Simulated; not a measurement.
# AlClH4OSi: single points with varied inputs, part 2 of 2

Gaussian basis; the settings change from run to run. Earlier steps stand in the parts before.

## (7) B2PLYP/aug-pcseg-2

This run has high accuracy.

Contents of in.yaml:

```yaml
crystal:
  periodic: [false, false, false]
  atoms:
    - {symbol: O, position_ang: [-1.565110, 0.177173, 1.015394]}
    - {symbol: Si, position_ang: [-0.741718, 0.631769, -0.346851]}
    - {symbol: Al, position_ang: [1.392282, -0.582645, -0.400625]}
    - {symbol: Cl, position_ang: [1.642910, -1.709520, 1.374352]}
    - {symbol: H, position_ang: [-1.080375, -0.355948, 1.648292]}
    - {symbol: H, position_ang: [-1.591868, 0.336768, -1.534245]}
    - {symbol: H, position_ang: [-0.521858, 2.108064, -0.346720]}
    - {symbol: H, position_ang: [2.557938, -0.662863, -1.465396]}
basis:
  gaussian: {orbitals: aug-pcseg-2}
hamiltonian: {xc: {name: B2PLYP}}
accuracy: high
output: {forces: true}
```

On the command line:

```bash
> dft run in.yaml --threads 2 --pin off --events-out ev --progress --plain --max-ram 4352MiB
```

The program printed, shortened:

```text
Functional definition: B2PLYP
  name "B2PLYP"
  cite "Grimme, J. Chem. Phys. 124, 034108 (2006) doi:10.1063/1.2148954"
  cite "Becke, Phys. Rev. A 38, 3098 (1988) doi:10.1103/PhysRevA.38.3098"
  cite "Lee, Yang & Parr, Phys. Rev. B 37, 785 (1988) doi:10.1103/PhysRevB.37.785"
[...]
4502 factors; integrals over basis functions are off by at most 3.5e-9 eV
[...]
mean field -29097.36491921 eV, -1069.3084378787 hartree, gradient 8.8e-8 eV, S^2 0.000000; 0 other end points of the search recorded, 0 dependent functions left out
16 core orbitals not correlated: weight in the atoms' cores, before any rotation towards them, 1.000 or more for the frozen orbitals, at most 0.000 for the correlated occupied ones
reference -29097.36495371 eV, -1069.3084391466 hartree; 12, 12 occupied and 260, 260 virtual orbitals, 4502 factors
second order -20.52773155 eV of doubles, -0.00000000 eV of singles
[...]
Total energy: -29102.90744123 eV, -1069.5121218061 hartree
Atom 0 at    -1.565110     0.177173     1.015394 Å, force    -0.027244    -0.066061     0.146983 eV/Å
Atom 1 at    -0.741718     0.631769    -0.346851 Å, force     0.019712     0.195605    -0.317399 eV/Å
Atom 2 at     1.392282    -0.582645    -0.400625 Å, force     0.118595     0.001364    -0.124835 eV/Å
Atom 3 at     1.642910    -1.709520     1.374352 Å, force     0.026108    -0.039850     0.045356 eV/Å
Atom 4 at    -1.080375    -0.355948     1.648292 Å, force    -0.063020     0.014550     0.015028 eV/Å
Atom 5 at    -1.591868     0.336768    -1.534245 Å, force     0.076654     0.035176     0.134366 eV/Å
Atom 6 at    -0.521858     2.108064    -0.346720 Å, force    -0.038288    -0.153616     0.007301 eV/Å
Atom 7 at     2.557938    -0.662863    -1.465396 Å, force    -0.112517     0.012833     0.093199 eV/Å
Dipole moment:     0.180249     0.045389    -0.202720 e Å
```

It took 2.5 min on 2 threads of Arm Neoverse V1, shared host; peak memory 2.5 GiB.

Largest force 0.373 eV/Å, dipole 1.32 D.

## (8) wB97/pcseg-2

Edit in.yaml of step 7 so:

```diff
@@ -12,5 +12,4 @@
 basis:
-  gaussian: {orbitals: aug-pcseg-2}
-hamiltonian: {xc: {name: B2PLYP}}
-accuracy: high
+  gaussian: {orbitals: pcseg-2}
+hamiltonian: {xc: {name: wB97}}
 output: {forces: true}
```

The command is unchanged.

The program printed, shortened:

```text
Functional definition: wB97
  name "wB97"
  cite "Chai & Head-Gordon, J. Chem. Phys. 128, 084106 (2008) doi:10.1063/1.2834918"
  cite "Becke, J. Chem. Phys. 107, 8554 (1997) doi:10.1063/1.475007"
[...]
  # The coefficients of nought are those of the uniform gas.
[...]
      + integral(e_c_pw_opposite_spin*poly(b97_u_opposite, 1, cos1, cos2, cos3, cos4))
1150 factors; their error is unknown
328 factors; integrals over basis functions are off by at most 2.3e-4 eV
[...]
mean field -29113.51480938 eV, -1069.9019353956 hartree, gradient 5.5e-5 eV, S^2 0.000000; 0 other end points of the search recorded, 0 dependent functions left out
[...]
reference -29113.51479547 eV, -1069.9019348844 hartree; 28, 28 occupied and 160, 160 virtual orbitals, 1150 factors
Total energy: -29113.51479547 eV, -1069.9019348844 hartree
Atom 0 at    -1.565110     0.177173     1.015394 Å, force     0.131177    -0.146851     0.165972 eV/Å
Atom 1 at    -0.741718     0.631769    -0.346851 Å, force    -0.025171     0.160133    -0.240475 eV/Å
Atom 2 at     1.392282    -0.582645    -0.400625 Å, force     0.087883    -0.099209     0.090047 eV/Å
Atom 3 at     1.642910    -1.709520     1.374352 Å, force    -0.016764     0.103830    -0.171283 eV/Å
Atom 4 at    -1.080375    -0.355948     1.648292 Å, force    -0.135459     0.064617    -0.016737 eV/Å
Atom 5 at    -1.591868     0.336768    -1.534245 Å, force     0.083193     0.012352     0.073605 eV/Å
Atom 6 at    -0.521858     2.108064    -0.346720 Å, force     0.006063    -0.113388    -0.001989 eV/Å
Atom 7 at     2.557938    -0.662863    -1.465396 Å, force    -0.130922     0.018518     0.100861 eV/Å
Dipole moment:     0.202388     0.079192    -0.274470 e Å
```

Run time: 9 s. Hardware: 2 threads of Arm Neoverse V1, shared host; peak memory 0.4 GiB.

Largest force 0.290 eV/Å, dipole 1.68 D.

## (9) CAM-B3LYP/x2c-TZVPPall

This run has density fitting with def2-universal-jkfit, the search for lower states set to off.

Edit in.yaml of step 8 so:

```diff
@@ -12,4 +12,4 @@
 basis:
-  gaussian: {orbitals: pcseg-2}
-hamiltonian: {xc: {name: wB97}}
-output: {forces: true}
+  gaussian: {orbitals: x2c-TZVPPall, fitting: {mean_field: def2-universal-jkfit}}
+hamiltonian: {xc: {name: CAM-B3LYP}}
+scf: {lower_state_search: off}
```

The command is unchanged.

The program printed, shortened:

```text
Functional definition: CAM-B3LYP
  name "CAM-B3LYP"
  cite "Yanai, Tew & Handy, Chem. Phys. Lett. 393, 51 (2004) doi:10.1016/j.cplett.2004.06.011"
  cite "Iikura, Tsuneda, Yanai & Hirao, J. Chem. Phys. 115, 3540 (2001) doi:10.1063/1.1383587"
  cite "Becke, Phys. Rev. A 38, 3098 (1988) doi:10.1103/PhysRevA.38.3098"
  cite "Lee, Yang & Parr, Phys. Rev. B 37, 785 (1988) doi:10.1103/PhysRevB.37.785"
  cite "Vosko, Wilk & Nusair, Can. J. Phys. 58, 1200 (1980) doi:10.1139/p80-159"
[...]
  # Exact exchange under (alpha + beta erf(omega r))/r, Becke's under what is left of 1/r.
[...]
533 factors; integrals over basis functions are off by at most 1.4e0 eV
533 factors; integrals over basis functions are off by at most 1.5e-5 eV
[...]
mean field -29182.69917801 eV, -1072.4444140480 hartree, gradient 4.0e-6 eV, S^2 0.000000; 0 other end points of the search recorded, 0 dependent functions left out
reference -29182.69931653 eV, -1072.4444191386 hartree; 28, 28 occupied and 185, 185 virtual orbitals, 533 factors
Total energy: -29182.69931653 eV, -1072.4444191386 hartree
Relativity: scalar
Checks for a lower state left out: stability, starts, cluster_reference, orbital_swaps, neighbouring_geometries, increment
```

Run time: 2.6 s. Hardware: 2 threads of Arm Neoverse V1, shared host; peak memory 0.4 GiB.

## (10) SPW92/aug-cc-pVTZ

Set apart from the defaults: atoms shaken by 0.08 Å.

Contents of in.yaml:

```yaml
crystal:
  periodic: [false, false, false]
  atoms:
    - {symbol: O, position_ang: [-1.533901, 0.252232, 0.832969]}
    - {symbol: Si, position_ang: [-0.796913, 0.661391, -0.417437]}
    - {symbol: Al, position_ang: [1.476851, -0.471807, -0.329483]}
    - {symbol: Cl, position_ang: [1.551969, -1.774385, 1.339282]}
    - {symbol: H, position_ang: [-1.176161, -0.291884, 1.525265]}
    - {symbol: H, position_ang: [-1.568036, 0.322576, -1.572605]}
    - {symbol: H, position_ang: [-0.482962, 2.006765, -0.432412]}
    - {symbol: H, position_ang: [2.518936, -0.641556, -1.466953]}
basis:
  gaussian: {orbitals: aug-cc-pVTZ}
hamiltonian: {xc: {name: SPW92}}
output: {forces: true}
```

Launched as before.

The program printed, shortened:

```text
Functional definition: SPW92
  name "SPW92"
  cite "Dirac, Proc. Camb. Phil. Soc. 26, 376 (1930) doi:10.1017/S0305004100016108"
  cite "Slater, Phys. Rev. 81, 385 (1951) doi:10.1103/PhysRev.81.385"
  cite "Perdew & Wang, Phys. Rev. B 45, 13244 (1992) doi:10.1103/PhysRevB.45.13244"
[...]
1505 factors; their error is unknown
[...]
mean field -28997.18213435 eV, -1065.6267884413 hartree, gradient 7.2e-5 eV, S^2 0.000000; 0 other end points of the search recorded, 0 dependent functions left out
[...]
reference -28997.18220118 eV, -1065.6267908972 hartree; 28, 28 occupied and 260, 260 virtual orbitals, 1505 factors
Total energy: -28997.18220118 eV, -1065.6267908972 hartree
Atom 0 at    -1.533901     0.252232     0.832969 Å, force    -3.557170    -1.248517     4.791856 eV/Å
Atom 1 at    -0.796913     0.661391    -0.417437 Å, force     4.187702    -0.682060    -3.826341 eV/Å
Atom 2 at     1.476851    -0.471807    -0.329483 Å, force    -1.319232     0.048523    -0.156764 eV/Å
Atom 3 at     1.551969    -1.774385     1.339282 Å, force     0.083968     0.049571     0.124222 eV/Å
Atom 4 at    -1.176161    -0.291884     1.525265 Å, force     0.286465    -0.529936     0.674063 eV/Å
Atom 5 at    -1.568036     0.322576    -1.572605 Å, force    -0.658845    -0.275519    -1.214158 eV/Å
Atom 6 at    -0.482962     2.006765    -0.432412 Å, force     0.326045     2.671972    -0.143668 eV/Å
Atom 7 at     2.518936    -0.641556    -1.466953 Å, force     0.651067    -0.034034    -0.249210 eV/Å
Dipole moment:     0.068380     0.139228    -0.017056 e Å
```

It took 4.7 s on 2 threads of Arm Neoverse V1, shared host; peak memory 0.45 GiB.

Largest force 6.097 eV/Å, dipole 0.75 D.

## (11) The runs in one table

```csv
level,charge,multiplicity,geometry,functions,energy (eV),time
MP2/aug-pcseg-2,0,1,shaken,288,-29068.137,26 s
BLYP/aug-cc-pVTZ,0,3,relaxed,288,-29109.989,23 s
r2SCAN0/def2-TZVPD,0,1,scaled,208,-29107.853,31 s
B97M-V/STO-3G,1,2,"relaxed, point charge",36,-28764.231,12 s
BHLYP/cc-pVDZ,0,1,shaken,88,-29111.190,2.3 s
B2PLYP/aug-pcseg-2,0,1,relaxed,288,-29102.907,2.5 min
wB97/pcseg-2,0,1,relaxed,188,-29113.515,9 s
CAM-B3LYP/x2c-TZVPPall,0,1,relaxed,213,-29182.699,2.6 s
SPW92/aug-cc-pVTZ,0,1,shaken,288,-28997.182,4.7 s
```

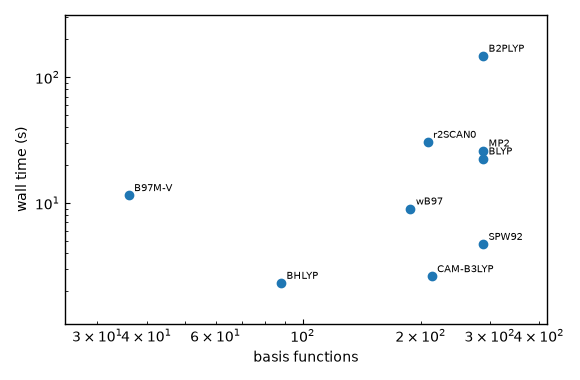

Wall time against the number of basis functions (shared host).

## (12) Results

This closing draws on all 2 parts.

| quantity | value |
| --- | --- |
| runs | 9 |
| quickest | BHLYP/cc-pVDZ, 2.3 s |
| slowest | B2PLYP/aug-pcseg-2, 2.5 min |
| spread of total energies, same state and geometry | 79.8 eV |
| dipole, same state and geometry | 1.32 to 1.68 D |

B2PLYP/aug-pcseg-2 took 64 times as long as BHLYP/cc-pVDZ. The jobs differ in tasks and options as well as level. The totals spread over 80 eV; they can't be compared across methods or bases. Some of these runs are scalar-relativistic and others not, which shifts the totals of all-electron atoms past neon by eV; core potentials, where a basis has them, take the core out of the total altogether. At the PBE0-D4/def2-TZVP geometry and in the same state, runs without warnings or point charges leave forces up to 0.37 eV/Å (B2PLYP/aug-pcseg-2), against 12.7 eV/Å where the atoms were moved.
